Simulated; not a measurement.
Single-point calculation, with input and output: Al2In2SbAs3

The run: single-point calculation of Al2In2SbAs3 (Cmm2, 8 atoms in the cell). Method and program: DFT, PBE, plane waves, PAW, no spin polarisation.

The structure derives from a Materials Project entry. Figures and captions count atoms from 1; the log counts them from 0 in places.

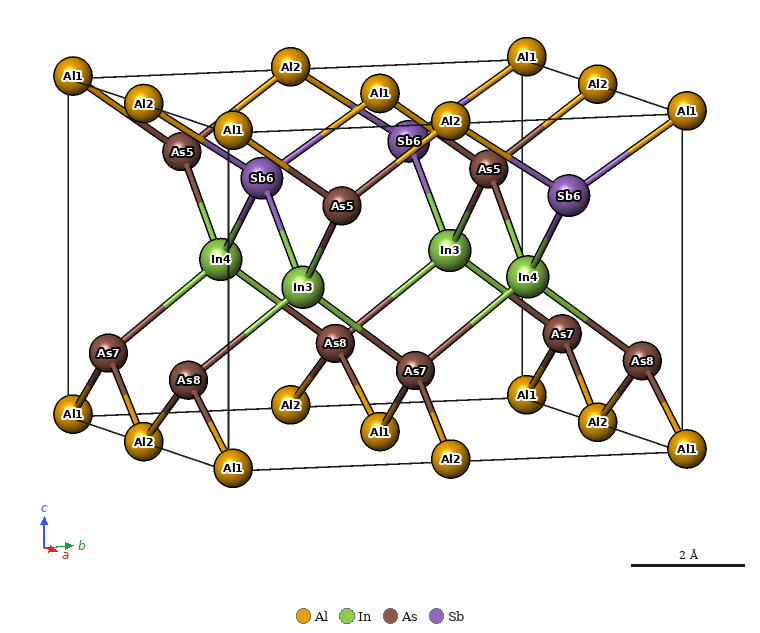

Figure 1. The structure as given in the input (ball-and-stick view of the cell 2 times as large as that of the calculation, set on its symmetry axes, seen slightly off an axis; atoms are numbered from 1 in the order of the input). Near neighbours in the crystal (not all of them lie inside the picture): Al has 3 As at 2.52 to 2.53 Å and 1 Sb at 2.66 Å; In has 3 As at 2.68 to 2.69 Å and 1 Sb at 2.78 Å; As has 2 Al at 2.52 to 2.53 Å and 2 In at 2.68 to 2.69 Å; Sb has 2 Al at 2.66 Å and 2 In at 2.78 Å.

**The input**
```yaml
crystal:
  lattice:
    - [4.2730973314, -4.2999271478, 0.0]
    - [4.2730973314, 4.2999271478, 0.0]
    - [0.0, 0.0, 6.0811386085]
  atoms:
    - { symbol: Al, position: [0.0102203006, -0.0102203006, -0.0080717148] }
    - { symbol: Al, position: [0.4897796994, 0.5102203006, -0.0080717148] }
    - { symbol: In, position: [0.0066237476, 0.5066237476, 0.5090200813] }
    - { symbol: In, position: [0.4933762524, -0.0066237476, 0.5090200813] }
    - { symbol: As, position: [0.25, 0.75, 0.2291769136] }
    - { symbol: Sb, position: [0.75, 0.25, 0.2275278486] }
    - { symbol: As, position: [0.25, 0.25, 0.7706992524] }
    - { symbol: As, position: [0.75, 0.75, 0.7706992524] }
basis:
  ecutwfc: 420
kpoints:
  mp_grid: { grid: [6, 6, 6] }
hamiltonian:
  xc: pbe
scf:
  occupations: { method: gaussian, width: 0.005 }
  convergence: { dr2_threshold: 1.0e-06 }
  lower_state_search: light
output:
  forces: true
  eigenvalues: true
  stress: true
```

Hardware: 1 thread of Intel Xeon (Granite Rapids), 64 GiB of memory available, shared host.

Launched with:
```bash
dft run input.yaml --threads 1 --pin off --max-ram 2560MiB --backend cpu --events-out ev --progress --plain --runs-dir out
```

**Log**
```
Warning: scf.convergence.dr2_threshold = 1e-6 eV is looser than this run's default, which is 1e-7 eV or tighter. The error in the forces grows as the threshold's square root, so leave the key out unless less accurate forces are enough
Warning: output.stress: scf.convergence.dr2_threshold = 1e-6 eV is looser than the 8e-10 eV advised for a printed stress (1e-10 eV for each atom of the cell: 8). What an SCF threshold leaves in a stress goes as its square root, and in the free energy as the threshold itself, and one threshold admits the most on a small cell: of the crystals measured, under no hybrid functional and no lock of the moments, on runs that ended without the residual-converged pass, on stresses that held no estimate of that error, the worst erred by over 100 MPa in a component at 1e-7 eV an atom and by under 5 at 1e-10. Set scf.convergence.dr2_threshold to 8e-10 eV or tighter. The threshold is an SCF's pass mark: one that does not reach it within its budget of iterations ends unconverged, or closes short of it on a stop that the run arms, and scf.convergence.dr2_threshold's page says what that costs each kind of run
Engine: dft, x86_64-unknown-linux-gnu
Pseudopotentials: kind: paw
Pseudopotential: Al, paw, valence charge 3, recommended cutoff 420 eV (normal), Al.paw
Pseudopotential: In, paw, valence charge 13, recommended cutoff 420 eV (normal), In.paw
Pseudopotential: As, paw, valence charge 15, recommended cutoff 420 eV (normal), As.paw
Pseudopotential: Sb, paw, valence charge 15, recommended cutoff 420 eV (normal), Sb.paw
Functional definition: PBE
  parameter kappa = 0.804
  parameter beta = 0.06672455060314922
  exchange = pbe_x(kappa = kappa, mu = beta*pi^2/3)
  correlation = pbe_c(beta = beta)
Crystal: 8 atoms, lattice volume = 223.470 Å³
Basis set: ecut = 420 eV, 4385 PW (Γ), exchange–correlation on 90×90×90 points (8 copies of the dense FFT grid, shifted against one another)
Bands: 56, of which v1, the nominal top of the filled ones, is band 46 counted from 1 (45 counted from 0)
Symmetry: 4 space group operations
Space group: Cmm2 (ITA 35), of the structure as read, at distance tolerance 6.1e-5 Å
k-points: 52 of 216 (time reversal used)
Non-local potential: Al, projectors of the file, l = 0: 2, l = 1: 2, l = 2: 1
Non-local potential: In, projectors of the file, l = 0: 2, l = 1: 2, l = 2: 2, l = 3: 2
Non-local potential: As, projectors of the file, l = 0: 2, l = 1: 2, l = 2: 3, l = 3: 1
Non-local potential: Sb, projectors of the file, l = 0: 2, l = 1: 2, l = 2: 2, l = 3: 2
PAW form: soft (Blöchl's): semilocal exchange-correlation on the pseudo side does not see the compensation charge
PAW one-centre angular grid: Al, 110 points (default); XC on 64 Gauss nodes
PAW one-centre angular grid: In, 590 points (default); XC on 64 Gauss nodes
PAW one-centre angular grid: As, 590 points (default); XC on 64 Gauss nodes
PAW one-centre angular grid: Sb, 590 points (default); XC on 64 Gauss nodes
Initial density: superposition of atomic densities (neutral atoms: chi_scale 0, normalization atom), corrected by the library's trained network
Initial wavefunctions: pseudopotential atomic-orbital guess
Functional: x = pbe(κ = 0.804, μ = 0.2195149727645171), c = pbe(β = 0.06672455060314922)
SCF iter   1: F=—  HF=-33325.811570 eV  |F-HF|=—  |Δ(HF+E_count)|=         —  Δρ=2.02e-3  dr2=1.82e-2  ethr=1.77e-3  ⟨swp⟩=6.8  Hψ=11620  notcnv=0
preconditioner: auto → Resta (q_TF=auto, 2.353 Å⁻¹)  ε∞=3.3  [insulator: Δε(μ)=0.112 eV  Ē_g=11.719 eV  σ=0.005 eV  W_gap=1.00  n_scr=56 (ndim 8)  ℏωp=17.9 eV  f_vac=0.055  D(μ)=0.00/eV (n_scr^D=0)  ε∞_Penn≈3.3]
SCF iter   2: F=—  HF=-33325.803935 eV  |F-HF|=—  |Δ(HF+E_count)|=   7.64e-3  Δρ=9.95e-4  dr2=3.98e-3  ethr=1.98e-5  ⟨swp⟩=2.7  Hψ=5167  notcnv=0  defer=237
SCF iter   3: F=—  HF=-33325.803363 eV  |F-HF|=—  |Δ(HF+E_count)|=   5.72e-4  Δρ=3.52e-4  dr2=4.12e-4  ethr=4.32e-6  ⟨swp⟩=3.0  Hψ=4834  notcnv=0  defer=133
automatic band count: iteration 3 solves 54 bands in place of 56: the levels show a gap, and the empty bands left out lie too high to hold charge; the band table lists the bands solved (type scf.n_extra_bands for more)
SCF iter   4: F=—  HF=-33325.803378 eV  |F-HF|=—  |Δ(HF+E_count)|=   1.57e-5  Δρ=1.33e-4  dr2=6.29e-5  ethr=4.48e-7  ⟨swp⟩=2.6  Hψ=4448  notcnv=0  defer=133
SCF iter   5: F=—  HF=-33325.803431 eV  |F-HF|=—  |Δ(HF+E_count)|=   5.22e-5  Δρ=3.82e-5  dr2=5.06e-6  ethr=6.84e-8  ⟨swp⟩=2.4  Hψ=5107  notcnv=0  defer=133
SCF iter   6: F=-33325.803436 eV  HF=-33325.803435 eV  |F-HF|=4.70e-7  |Δ(HF+E_count)|=   4.66e-6  Δρ=1.87e-5  dr2=7.89e-7  ethr=1.09e-9  ⟨swp⟩=9.7  Hψ=13344  notcnv=0
SCF 1 converged in 6 iterations: F = -33325.803436 eV  dr2 = 7.89e-7
  greatest PAW one-centre occupation: 0.999 electrons in one spin orbital (limit 2), on the As atom at site 4 (counted from 0), in its partial waves of l = 2
SCF converged after 6 iterations
Free energy (F): -33325.803436 eV
Harris-Foulkes:  -33325.803435 eV  (|F-HF|=4.70e-7)
Internal energy: -33325.803436 eV  (E = F + TS)
E sigma→0 (E₀):  -33325.803436 eV
Fermi energy:    6.763266 eV
--- Per-component energies (eV) ---
  E_band       = -1149.239967
  E_kinetic    = 1045.554451
  E_local      = -11060.762460  (includes V_loc(G=0)·N_el)
  E_nonlocal   = -893.110654
  E_hartree    = 5382.277817
  E_xc         = -883.630564
  E_vxc        = -587.344234  (∫ρ·V_xc dr)
  E_paw        = -19328.714663  (= ΣΔE_a)
  E_vpaw       = -418.208946  (= ΣTr[D̂ρ^β])
  E_aug_tail   = 0.000071  (compensation charges beyond the density's cutoff)
  E_ewald      = -7587.417433
  E_smearing   = -0.000000  (= −TS)
  E_closure    = -0.000000  (closes the sum)
  Σ components = -33325.803436   (vs F -33325.803436, Δ=0.00e0)
--- Forces (eV/Å), atoms counted from 1 ---
  atom   1  Al    -0.00000000    -0.00879083    -0.00291653
  atom   2  Al    -0.00000000     0.00879083    -0.00291653
  atom   3  In    -0.00336865     0.00000000    -0.00093399
  atom   4  In     0.00336865     0.00000000    -0.00093399
  atom   5  As     0.00000000     0.00000000     0.00464245
  atom   6  Sb     0.00000000     0.00000000     0.00254926
  atom   7  As    -0.00000000     0.00000000     0.00021660
  atom   8  As    -0.00000000     0.00000000     0.00021660
  max |Σ_I F_I| component: 7.61e-5 eV/Å
--- Stress (GPa, compression-positive) ---
        0.004969       0.000000       0.000000
        0.000000       0.010360       0.000000
        0.000000       0.000000       0.007886
  P = ⅓ Tr σ = 0.0077 GPa (0.077 kbar)
--- Band table (eV; the first three rows and the last of 52) ---
  k-point 0: bands = ["-28.2696", "-28.2695", "-28.2693", "-28.2687", "-28.2572", "-28.2568", "-28.2499", "-28.2488", "-28.2486", "-28.2450", "-28.2441", "-28.2436", "-28.2407", "-28.2293", "-28.2255", "-21.4347", "-21.4262", "-21.4126", "-21.4020", "-21.4013", "-7.7119", "-7.6868", "-7.6822", "-7.6109", "-7.6052", "-7.5735", "-7.5721", "-7.5527", "-7.5427", "-7.5310", "-4.8463", "-3.3332", "-3.3331", "-2.0653", "1.0576", "1.0840", "1.0951", "4.2272", "4.3224", "4.3953", "4.4291", "4.4941", "4.6031", "6.3539", "6.5750", "6.7015", "6.8250", "7.9027", "8.1461", "8.1547", "8.3359", "8.4837", "9.0744", "10.3354"]
  k-point 1: bands = ["-28.2696", "-28.2695", "-28.2693", "-28.2687", "-28.2572", "-28.2568", "-28.2499", "-28.2488", "-28.2486", "-28.2450", "-28.2441", "-28.2436", "-28.2407", "-28.2293", "-28.2255", "-21.4347", "-21.4262", "-21.4126", "-21.4020", "-21.4012", "-7.7129", "-7.6874", "-7.6828", "-7.6111", "-7.6053", "-7.5735", "-7.5720", "-7.5521", "-7.5427", "-7.5307", "-4.7697", "-3.4467", "-3.3265", "-2.1294", "1.1235", "1.1391", "1.3521", "4.1205", "4.2606", "4.2886", "4.2986", "4.4187", "4.5003", "5.4679", "6.3330", "6.4754", "7.5747", "8.3128", "8.4366", "8.5622", "8.6167", "8.8778", "9.4337", "10.1095"]
  k-point 2: bands = ["-28.2696", "-28.2695", "-28.2693", "-28.2687", "-28.2572", "-28.2568", "-28.2499", "-28.2488", "-28.2486", "-28.2450", "-28.2441", "-28.2436", "-28.2407", "-28.2293", "-28.2255", "-21.4347", "-21.4262", "-21.4126", "-21.4020", "-21.4012", "-7.7150", "-7.6885", "-7.6841", "-7.6114", "-7.6056", "-7.5735", "-7.5718", "-7.5511", "-7.5427", "-7.5301", "-4.5549", "-3.7479", "-3.3132", "-2.2133", "1.1846", "1.2658", "2.0671", "3.8072", "3.8915", "3.9395", "4.0303", "4.4221", "4.6085", "4.7546", "5.8207", "6.0312", "8.2002", "8.7569", "9.1190", "9.6005", "9.6302", "9.6751", "9.9489", "10.3559"]
  k-point 51: bands = ["-28.2696", "-28.2694", "-28.2691", "-28.2688", "-28.2571", "-28.2569", "-28.2499", "-28.2488", "-28.2486", "-28.2450", "-28.2440", "-28.2437", "-28.2407", "-28.2293", "-28.2255", "-21.4347", "-21.4262", "-21.4126", "-21.4019", "-21.4012", "-7.6993", "-7.6931", "-7.6577", "-7.6482", "-7.6053", "-7.6024", "-7.5563", "-7.5549", "-7.5379", "-7.5350", "-3.8322", "-3.7813", "-3.7442", "-2.4378", "0.9202", "1.1107", "1.2606", "1.3299", "5.0902", "5.3481", "5.3530", "5.6821", "5.7865", "5.7870", "6.0291", "6.3247", "7.3369", "7.4985", "7.7321", "8.3761", "10.5285", "10.6079", "10.8208", "10.8863"]
```

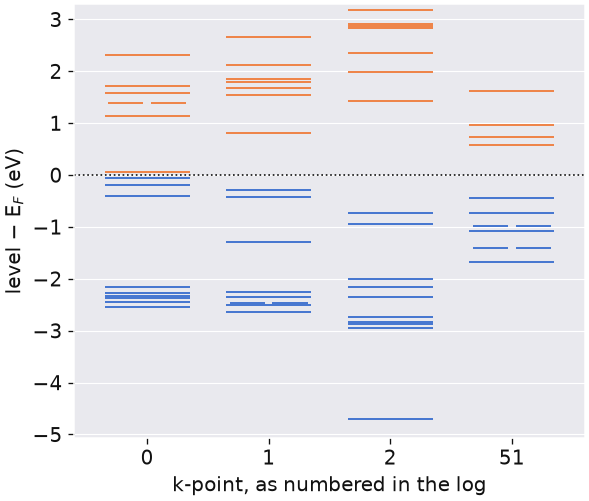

Figure 2. Kohn–Sham levels near the Fermi level (dotted) at the few k-points that the log prints; levels within 0.02 eV of each other stand side by side. Among these points the highest filled and lowest empty levels are 0.12 eV apart, which is the gap on the mesh.

**Key numbers**

| quantity | value |
| --- | --- |
| outcome | converged |
| space group (tolerance 0.01 Å) | Cmm2 (35) |
| electrons treated | 92 |
| free energy | −33325.8034 eV |
| Fermi energy | 6.763 eV |
| gap on the k-point mesh | 0.12 eV |
| pressure | 0.01 GPa |
| largest force (length of the vector) | 0.009 eV/Å |
| wall time | 28 s |
| peak memory | 0.77 GiB |

**Notes**

Settings chosen away from the usual ones: scf.convergence.dr2_threshold set to 1e-06; scf.occupations.width set to 0.005 (from 0.01); scf.lower_state_search set to light. The program warns: the SCF threshold is loose for the printed forces; the SCF threshold is looser than advised for the printed stress.
